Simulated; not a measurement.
# C₂H₅ClGeO: a spread of methods and bases, part 2 of 2

Gaussian basis; the settings change from run to run. The steps go on from the part before.

### 9 B2PLYP/cc-pVTZ

Input file in.yaml:

```yaml
crystal:
  periodic: [false, false, false]
  atoms:
    - {symbol: Cl, position_ang: [-1.010869, -1.094840, 1.733151]}
    - {symbol: C, position_ang: [-0.435982, -0.054254, 0.415850]}
    - {symbol: Ge, position_ang: [1.502741, -0.197388, 0.118946]}
    - {symbol: C, position_ang: [-1.402282, 0.298116, -0.621379]}
    - {symbol: O, position_ang: [-1.000327, 1.221772, 0.386031]}
    - {symbol: H, position_ang: [2.221382, 0.303015, 1.375854]}
    - {symbol: H, position_ang: [1.838671, 0.682456, -1.094449]}
    - {symbol: H, position_ang: [1.850656, -1.664139, -0.160113]}
    - {symbol: H, position_ang: [-2.417313, -0.074431, -0.522471]}
    - {symbol: H, position_ang: [-1.063676, 0.528592, -1.628420]}
basis:
  gaussian: {orbitals: cc-pVTZ}
hamiltonian: {xc: {name: B2PLYP}}
```

Run with:

```console
> dft run in.yaml --threads 4 --pin off --events-out ev --progress --plain --max-ram 10444MiB
```

What it wrote:

```text
Functional definition: B2PLYP
  name "B2PLYP"
  cite "Grimme, J. Chem. Phys. 124, 034108 (2006) doi:10.1063/1.2148954"
  cite "Becke, Phys. Rev. A 38, 3098 (1988) doi:10.1103/PhysRevA.38.3098"
  cite "Lee, Yang & Parr, Phys. Rev. B 37, 785 (1988) doi:10.1103/PhysRevB.37.785"
  parameter a = 0.53
  parameter c = 0.27
  exchange = (1 - a)*b88_x + a*exact_x
  correlation = (1 - c)*lyp_c + c*(mp2_os + mp2_ss)
1404 factors; integrals over basis functions are off by at most 1.1e-3 eV
mean field evaluation 1: about -73216.5889 eV, gradient 3.4e1 eV
mean field evaluation 2: about -73216.7405 eV, gradient 3.4e1 eV
mean field evaluation 4: about -73218.9242 eV, gradient 5.7e0 eV
mean field evaluation 8: about -73218.9834 eV, gradient 4.5e-1 eV
mean field evaluation 16: about -73218.9839 eV, gradient 6.2e-5 eV
mean field -73218.98389877 eV, -2690.7480286701 hartree, gradient 6.4e-6 eV, S^2 0.000000; 0 other end points of the search recorded, 0 dependent functions left out
17 core orbitals not correlated: weight in the atoms' cores, before any rotation towards them, 1.000 or more for the frozen orbitals, at most 0.000 for the correlated occupied ones
reference -73218.98406999 eV, -2690.7480349623 hartree; 20, 20 occupied and 200, 200 virtual orbitals, 1404 factors
second order -31.98697019 eV of doubles, -0.00000000 eV of singles
Total energy: -73227.62055194 eV, -2691.0654198200 hartree
```

It took 6 s on 4 threads of Arm Neoverse V1, shared host; peak memory 0.67 GiB.

### 10 CAM-B3LYP/def2-SVP

Set apart from the defaults: atoms shaken by 0.15 Å, a point charge of 2.00 e beside it.

Input file in.yaml:

```yaml
crystal:
  periodic: [false, false, false]
  atoms:
    - {symbol: Cl, position_ang: [-0.948201, -1.021922, 1.736396]}
    - {symbol: C, position_ang: [-0.276139, -0.055737, 0.190490]}
    - {symbol: Ge, position_ang: [1.498917, -0.604351, 0.195482]}
    - {symbol: C, position_ang: [-1.372862, 0.408577, -0.791233]}
    - {symbol: O, position_ang: [-0.880134, 1.164545, 0.303095]}
    - {symbol: H, position_ang: [2.281519, 0.441791, 1.302497]}
    - {symbol: H, position_ang: [1.781972, 0.867952, -1.199379]}
    - {symbol: H, position_ang: [1.869656, -1.594924, -0.036243]}
    - {symbol: H, position_ang: [-2.532336, 0.120401, -0.345623]}
    - {symbol: H, position_ang: [-0.859247, 0.553785, -1.369034]}
basis:
  gaussian: {orbitals: def2-SVP, point_charges: [{charge: 2.00, position_ang: [7.003, 0.922, 0.232]}]}
hamiltonian: {xc: {name: CAM-B3LYP}}
output: {forces: true}
```

The command is unchanged.

What it wrote:

```text
Functional definition: CAM-B3LYP
  name "CAM-B3LYP"
  cite "Yanai, Tew & Handy, Chem. Phys. Lett. 393, 51 (2004) doi:10.1016/j.cplett.2004.06.011"
  cite "Iikura, Tsuneda, Yanai & Hirao, J. Chem. Phys. 115, 3540 (2001) doi:10.1063/1.1383587"
  cite "Becke, Phys. Rev. A 38, 3098 (1988) doi:10.1103/PhysRevA.38.3098"
  cite "Lee, Yang & Parr, Phys. Rev. B 37, 785 (1988) doi:10.1103/PhysRevB.37.785"
  cite "Vosko, Wilk & Nusair, Can. J. Phys. 58, 1200 (1980) doi:10.1139/p80-159"
  parameter alpha = 0.19
  parameter beta = 0.46
  parameter omega = 0.33/bohr
  parameter ac = 0.81
  # Exact exchange under (alpha + beta erf(omega r))/r, Becke's under what is left of 1/r.
  exchange = (1 - alpha - beta)*b88_x + beta*b88_x_sr(omega) + alpha*exact_x + beta*exact_x_lr(omega)
  correlation = (1 - ac)*vwn5_c + ac*lyp_c
1154 factors; integrals over basis functions are off by at most 1.0e-3 eV
322 factors; integrals over basis functions are off by at most 1.4e-5 eV
mean field evaluation 1: about -73215.7354 eV, gradient 3.7e1 eV
mean field evaluation 2: about -73214.8594 eV, gradient 4.6e1 eV
mean field evaluation 4: about -73218.5313 eV, gradient 2.5e0 eV
mean field evaluation 8: about -73218.7171 eV, gradient 1.4e-1 eV
mean field evaluation 16: about -73218.7172 eV, gradient 1.4e-4 eV
mean field -73218.71715006 eV, -2690.7382258356 hartree, gradient 3.2e-5 eV, S^2 0.000000; 0 other end points of the search recorded, 0 dependent functions left out
the calculation of the forces begins
reference -73218.71727735 eV, -2690.7382305135 hartree; 37, 37 occupied and 80, 80 virtual orbitals, 1154 factors
Total energy: -73218.71727735 eV, -2690.7382305135 hartree
Atom 0 at    -0.948201    -1.021922     1.736396 Å, force     0.516890    -0.210302    -0.913461 eV/Å
Atom 1 at    -0.276139    -0.055737     0.190490 Å, force    -5.078917    -0.325432     2.841889 eV/Å
Atom 2 at     1.498917    -0.604351     0.195482 Å, force    -5.415053    25.344149     3.578616 eV/Å
Atom 3 at    -1.372862     0.408577    -0.791233 Å, force   -18.264612    -7.117190    25.119902 eV/Å
Atom 4 at    -0.880134     1.164545     0.303095 Å, force     2.491459     1.071511    -0.134708 eV/Å
Atom 5 at     2.281519     0.441791     1.302497 Å, force    -0.788110    -1.820143    -0.973290 eV/Å
Atom 6 at     1.781972     0.867952    -1.199379 Å, force     0.246458    -2.347477     1.418371 eV/Å
Atom 7 at     1.869656    -1.594924    -0.036243 Å, force     7.641260   -20.624497    -4.711234 eV/Å
Atom 8 at    -2.532336     0.120401    -0.345623 Å, force     3.284757     0.294010    -3.021513 eV/Å
Atom 9 at    -0.859247     0.553785    -1.369034 Å, force    15.484836     5.675689   -23.198300 eV/Å
Dipole moment:    -0.440531    -0.495839    -0.303588 e Å
```

Wall time 2.2 s (4 threads of Arm Neoverse V1, shared host); peak memory 0.32 GiB.

Largest force 31.863 eV/Å, dipole 3.50 D.

### 11 The runs in one table

```
               level  charge  multiplicity               geometry  functions  energy (eV)   time
    rPW86-PBE/6-31G*       0             3  relaxed, point charge        109   -73268.905   11 s
  wB97X-V/def2-TZVPD       0             1                relaxed        259   -73235.720   15 s
        r2SCAN/6-31G       0             1                 scaled         79   -73225.687  2.1 s
   B3LYP/aug-cc-pVTZ       0             1                 shaken        362   -73247.005   47 s
       wB97M-V/6-31G       0             1                relaxed         79   -73223.934  8.5 s
r2SCAN50/aug-pcseg-2       0             1                relaxed        362   -73239.021   14 s
        wPBEh/STO-3G       0             3   scaled, point charge         47   -72375.325  3.1 s
      B2PLYP/cc-pVTZ       0             1                relaxed        237   -73227.621    6 s
  CAM-B3LYP/def2-SVP       0             1   shaken, point charge        117   -73218.717  2.2 s
```

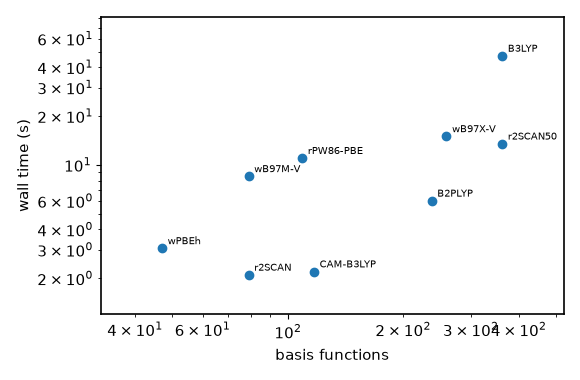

Wall time against the number of basis functions (shared host).

### 12 Results

This closing draws on all 2 parts.

| quantity | value |
| --- | --- |
| runs | 9 |
| quickest | r2SCAN/6-31G, 2.1 s |
| slowest | B3LYP/aug-cc-pVTZ, 47 s |
| spread of total energies, same state and geometry | 15.1 eV |
| dipole, same state and geometry | 2.21 to 2.66 D |

In words: B3LYP/aug-cc-pVTZ took 22 times as long as r2SCAN/6-31G. The jobs differ in tasks and options as well as level. The totals spread over 15 eV; they can't be compared across methods or bases. At the PBE0-D4/def2-TZVP geometry and in the same state, the sound runs without point charges leave forces up to 3.14 eV/Å (wB97M-V/6-31G).
